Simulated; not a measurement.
# AlN (F-43m): Al_N, q = 0, part 2 of 2

One charge state (0) of a antisite in AlN (F-43m), run in a cell of 54 host atoms with 1 N taken out and 1 Al put in.

Plane-wave PAW DFT, r2SCAN; relaxation and single points of a defect supercell.

So far: Set-up; Geometry, r2SCAN.

### 2. Geometry, r2SCAN (continued)

Level of this step: plane-wave PAW DFT, r2SCAN; relaxation of all atoms of a defect supercell.

Relaxation path (22 of 23):

```csv
step,energy less that of the first step (eV),largest force component (eV/Å)
1,0.0000,7.6849
2,-6.7002,2.9691
3,-8.6495,0.3432
4,-8.6819,0.2076
5,-8.6954,0.0738
6,-8.7171,0.3357
7,-8.7652,0.4552
8,-8.3734,1.5955
9,-8.7135,0.5749
10,-8.8411,0.2550
11,-8.8524,0.3744
13,-8.9584,0.2269
14,-9.0206,0.3625
15,-9.0997,0.4264
16,-9.1495,0.1887
17,-9.1687,0.2638
18,-9.1738,0.2130
19,-9.1303,0.4473
20,-9.1830,0.0379
21,-9.1839,0.0324
22,-9.1830,0.0716
23,-9.1842,0.0112
```

Relaxation steps 8, 9, 19, 22 were tried and not accepted.

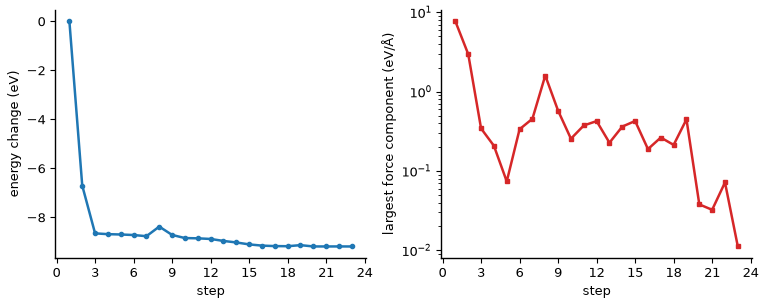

Energy and largest force along the relaxation.

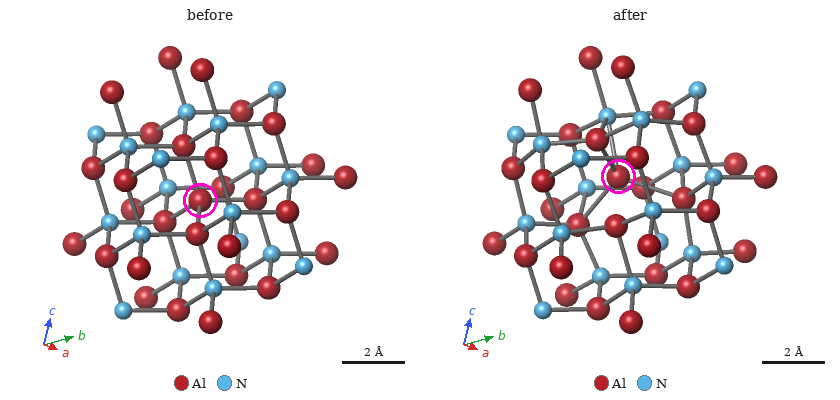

Before and after: the atoms that start within 5 Å of the centre. Al28, which moves most, is ringed if it is among them.

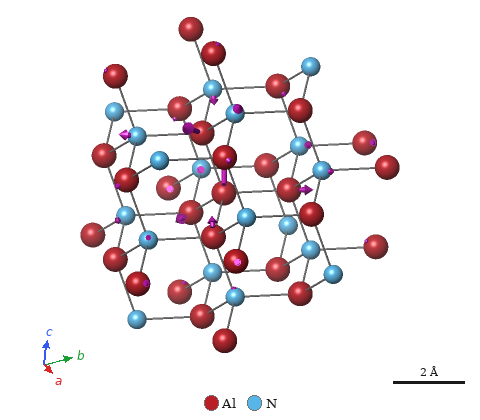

Displacements in the relaxation from the typed sites near the centre, exaggerated, the mean shift taken out; the longest in the cell stands for 0.94 Å.

The atoms that moved most (Å, from the sites as typed, ahead of the random displacement, the mean shift of all atoms taken out):

```
atom      dx      dy      dz  length
Al28   0.616  -0.296  -0.642   0.938
Al29  -0.042   0.697   0.031   0.699
Al27  -0.221  -0.139  -0.173   0.314
Al33   0.163  -0.138   0.196   0.290
 N24  -0.104   0.210  -0.126   0.266
 N30   0.123   0.201   0.095   0.254
Al45   0.177  -0.005  -0.168   0.244
 N12  -0.134   0.020   0.145   0.198
```

The largest force component ends at 0.0112 eV/Å, within the tolerance of 0.02 eV/Å. The energy fell by 9.18 eV, counted from the randomly displaced start.

Neighbours of Al28 at the end:

```
atom  distance (Å)
 N12         2.028
Al29         2.171
Al27         2.233
Al33         2.238
Al45         2.591
 N10         2.653
 N16         2.704
Al11         2.763
Al17         2.781
```

### 3. Single point

The relaxed structure is kept and the sampling changed to a 2×2×2 shifted mesh. This run also reports how far each state near the gap is spread.

The sampling is now a 2×2×2 shifted mesh.

q0.point/input.yaml reads:

```yaml
crystal:
  checkpoint: "../q0.relax_smeared.run"
  host: checkpoint
basis:
  ecutwfc: 500
  xc_grid: 2
hamiltonian:
  xc: r2scan
kpoints:
  mp_grid: { grid: [2, 2, 2], shift: [0.5, 0.5, 0.5] }
scf:
  occupations: { method: fermi_dirac, width: 0.01 }
  max_iter: 80
output:
  forces: true
  eigenvalues: true
  charged_corrections:
    epsilon: 4.64
    static_epsilon: 8.52
    defect_position: [0.416667, 0.416667, 0.416667]
  eigenstates: { localisation: true }
  populations: true
  band_densities: [{ bands: [v1, v1] }, { bands: [c1, c1] }]
  write_density: true
  write_potential: true
  volumetric_format: npy
checkpoint:
  read: "../q0.relax_smeared.run"
  write: "../q0.point.run"
  compress: false
  write_wavefunctions: false
  write_every: 100000
```

On the command line:

```sh
dft run input.yaml --threads 4 --pin off --max-ram 7536MiB --backend cpu --events-out ev --progress --plain --runs-dir out
```

Numbers of over 12 decimals in the logs are rounded to 6 here.

The log of the run:

```text
[...]
crystal.checkpoint: the structure is that of <dir>, a `relax` run, at its step 23: its result, under r2scan at a charge of 0 e; 54 atoms read, 0 with a starting moment; crystal.structure_sha256 for this input is
[...]
Crystal: 54 atoms, lattice volume = 563.217 Å³
Basis set: ecut = 500 eV, 14331 PW (Γ), exchange–correlation on 144×144×144 points (8 copies of the dense FFT grid, shifted against one another)
Bands: 161, of which v1, the nominal top of the filled ones, is band 107 counted from 1 (106 counted from 0)
Symmetry: 1 space group operations
[...]
k-points: 4 of 8 (time reversal used)
[...]
Stability of the state it starts from, as read at its close in the unpolarized treatment: not read negative (Ritz values of 1 − χ₀K, real part plus size of imaginary part, from 1.0 to 1.7, by its mixing steps under no symmetry)
[...]
SCF iter   7: F=-25210.151714 eV  HF=-25210.151714 eV  |F-HF|=2.45e-8  |Δ(HF+E_count)|=   1.42e-7  Δρ=3.52e-6  dr2=6.12e-8  dr2_τ=8.90e-9  ethr=4.67e-11  ⟨swp⟩=17.5  Hψ=4887  notcnv=0
SCF 1 converged in 7 iterations: F = -25210.151714 eV  dr2 = 6.12e-8
[...]
SCF converged after 7 iterations
Free energy (F): -25210.151714 eV
[...]
Internal energy: -25210.151714 eV  (E = F + TS)
E sigma→0 (E₀):  -25210.151714 eV
Fermi energy:    10.349224 eV
[...]
--- Forces (eV/Å), atoms counted from 1 ---
  atom   1  Al     0.04765815     0.03046110     0.02566607
  atom   2  N     -0.04435591     0.00533166     0.00053611
  [... 9 atoms left out ...]
  atom  12  N     -0.07378799     0.02309338    -0.07161110
  [... 14 atoms left out ...]
  atom  27  Al     0.00499775     0.02912579     0.04586600
  atom  28  Al     0.03255151    -0.06961062     0.02514028
  atom  29  Al     0.10199949     0.05372055     0.05439198
  [... 2 atoms left out ...]
  atom  32  N     -0.10129703    -0.05360250    -0.06865914
  atom  33  Al     0.04981350     0.00029810     0.12903433
  [... 6 atoms left out ...]
  atom  40  N     -0.00508459     0.06858383    -0.02459180
  [... 3 atoms left out ...]
  atom  44  N     -0.03838609     0.06722621    -0.04589884
  atom  45  Al     0.00704837    -0.10554737    -0.03469829
  atom  46  N     -0.04936483    -0.06621407    -0.04540656
  [... 8 atoms left out ...]
  max |Σ_I F_I| component: 1.88e-2 eV/Å
--- Band table (eV) ---
[...]
[... further k-points left out ...]
--- Löwdin populations: 54 sites ---
  site symbol       q [e]
     0     Al      1.8675
     1      N      6.0584
  [... 9 atoms left out ...]
    11      N      5.9588
  [... 14 atoms left out ...]
    26     Al      2.1565
    27     Al      3.1613
    28     Al      2.1453
  [... 2 atoms left out ...]
    31      N      6.0706
    32     Al      2.1585
  [... 6 atoms left out ...]
    39      N      6.0599
  [... 3 atoms left out ...]
    43      N      6.0250
    44     Al      2.0424
    45      N      6.0633
  [... 8 atoms left out ...]
  spilling = 0.008876 (of n_electrons = 214.000000)
--- Band densities, each state counted as filled ---
  window                                       electrons  max residual (eV)  cut levels
  bands: [v1, v1]                               2.000000             3.4e-9           0
  bands: [c1, c1]                               2.000000             3.3e-4           0
```

The job ended after 46 s (4 threads of Arm Neoverse V1, shared host; peak memory 2.5 GiB; 2.9 min of CPU time).

The column dr2 measures how far the density is from self-consistency, as an energy; F and HF (Harris–Foulkes) agree once it is small.

Under r2SCAN at a 2×2×2 shifted mesh the largest force component on this structure is 0.17 eV/Å, so it isn't at rest in these settings.

From eigenstates.tsv, first k-point; energies on the run's zero. The participation number counts the atoms that a state is spread over, of 54; bands count from 0.

```
spin  band  energy (eV)  occupation  participation  largest share on  share
both   101        6.515        2.00           25.5               N30   0.09
both   102        6.574        2.00           24.0               N22   0.09
both   103        6.663        2.00           21.2               N36   0.10
both   104        6.710        2.00           27.2               N38   0.07
both   105        9.688        2.00            9.7              Al28   0.22
both   106        9.946        2.00            8.3              Al28   0.27
both   107       11.384        0.00           14.3              Al28   0.17
both   108       11.544        0.00           41.8              Al33   0.05
both   109       11.658        0.00           38.3              Al29   0.08
both   110       11.941        0.00           48.0              Al27   0.04
both   111       12.168        0.00           44.4              Al27   0.05
```

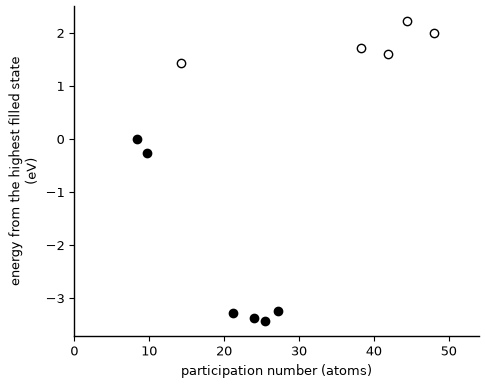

States next to the filling edge at the first k-point: energy against spread. Filled marks are occupied, open marks empty.

Under r2SCAN at the first k-point of a 2×2×2 shifted mesh, the highest filled state is spread over 8 of 54 atoms, and the lowest empty one, 1.44 eV above it, is spread over 14 of 54 atoms.

Valence electrons by atom (Löwdin), nearest atoms first, with the excess over far atoms of the same element, which can also hold differences between inequivalent host sites (the log counts sites from 0):

```csv
atom,distance from the centre (Å),electrons,excess
Al28,0.93,3.161,1.287
Al45,1.70,2.042,0.168
Al33,2.18,2.159,0.284
Al27,2.20,2.156,0.282
Al29,2.33,2.145,0.271
N12,2.89,5.959,-0.100
N44,3.04,6.025,-0.034
N40,3.05,6.060,0.001
```

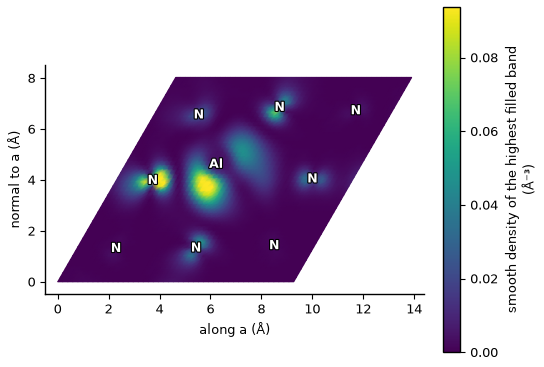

Smooth density of the highest filled band in the ac plane at fractional y = 0.417, through the centre, with atoms of N and Al within 0.45 Å of it.

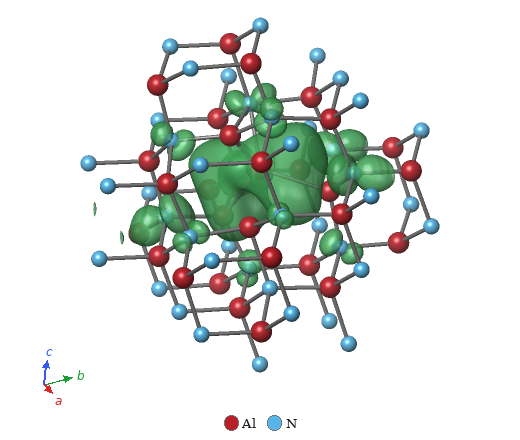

Surface of smooth density of the highest filled band = 0.014 Å⁻³, which holds about 70 % of the integral of its size. Atoms within 5.5 Å of the centre are drawn.

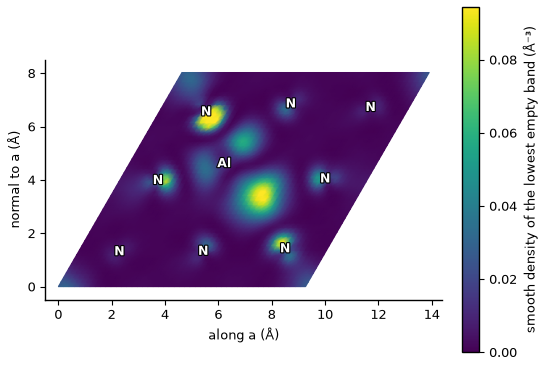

Smooth density of the lowest empty band in the ac plane at fractional y = 0.417, through the centre, with atoms of N and Al within 0.45 Å of it.

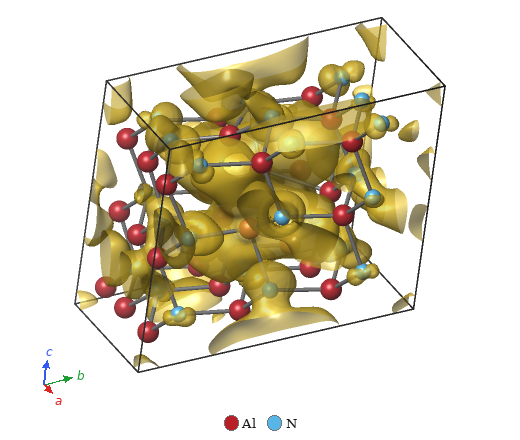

Surface of smooth density of the lowest empty band = 0.0037 Å⁻³, which holds about 70 % of the integral of its size.

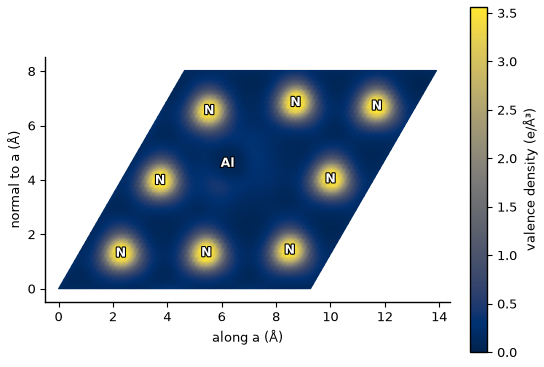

Valence density in the ac plane at fractional y = 0.417, through the centre, with atoms of N and Al within 0.45 Å of it. It is the smooth field of the valence electrons, not physical close to the nuclei.

From the caveats of place-levels on the r2SCAN run of this state at a 2×2×2 shifted mesh, each cut to its opening words:

- charge 0: its alignment with the host at atomic sites is doubtful: the mean over the far sites moves by +0.0699 eV from their farther parts to their nearer, more than [...]

### 4. Outcome

| Item | Value |
| --- | --- |
| charge | 0 |
| total moment | none, the run has no spin polarisation |
| energy over the lowest state of this charge, uncorrected | 0.17 eV |
| energy gained in the first finished relaxation of this state as set up | 9.18 eV, from the randomly displaced start |
| largest displacement from the ideal sites | 0.94 Å |
| neighbours of Al28 | N 2.03, Al 2.17, Al 2.23, Al 2.24, Al 2.59, N 2.65, N 2.70 Å |
| move of Al28 off its site | 0.94 Å |
| highest filled state at the first k-point | spread over 8 of 54 atoms |
| lowest empty state at the first k-point | 1.44 eV above it, spread over 14 of 54 atoms |

In words: At charge 0 the cell relaxes by 9.18 eV from its start (a figure that depends in part on that start) in its first finished relaxation; after the last one (r2SCAN) atoms stand up to 0.94 Å from the ideal sites; at the first k-point the highest filled state is spread over 8 of 54 atoms and the lowest empty one lies 1.44 eV above it. place-levels (r2SCAN) holds charge 0 at 2 μB (lowest) and 0 μB (0.17 eV over the lowest), and puts (+1/0) at 2.88 eV (no change of the lowest state) and (0/−1) at 3.72 eV above the valence top, with a gap of 3.93 eV. Another run of this charge, with another spin or start, lies 0.17 eV lower under r2SCAN at a 2×2×2 shifted mesh, a margin that sampling or further relaxation can turn. The energy fell by 9.184 eV from the randomly displaced start; against the sites as typed, Al28 ends farthest off, by 0.94 Å, once the mean shift is taken out. Al28 ends 0.93 Å from where it was put, so the defect's name tells the start alone. Fixed occupations did not converge here, and a width of 0.01 eV did. Keep in mind: r2SCAN makes the gap too small and tends to spread out bound carriers; force components of up to 0.17 eV/Å remain in a run at the final settings.

[Logs are printed without paths, hosts, clocks, repeated set-up lines and the standing remarks that a program may print on its own settings, such as how far it seeks lower states.]

[Hosts, paths, dates, database ids (printed as entryN), source tags and the programs' standing remarks are cut or masked in the printed files.]

[A defect's name tells the site on which it was built; relaxed atoms can leave that site.]

[For some hosts the program warned that the k-mesh of the response run may be too coarse for force constants and the static dielectric constant; such warnings are not shown here.]
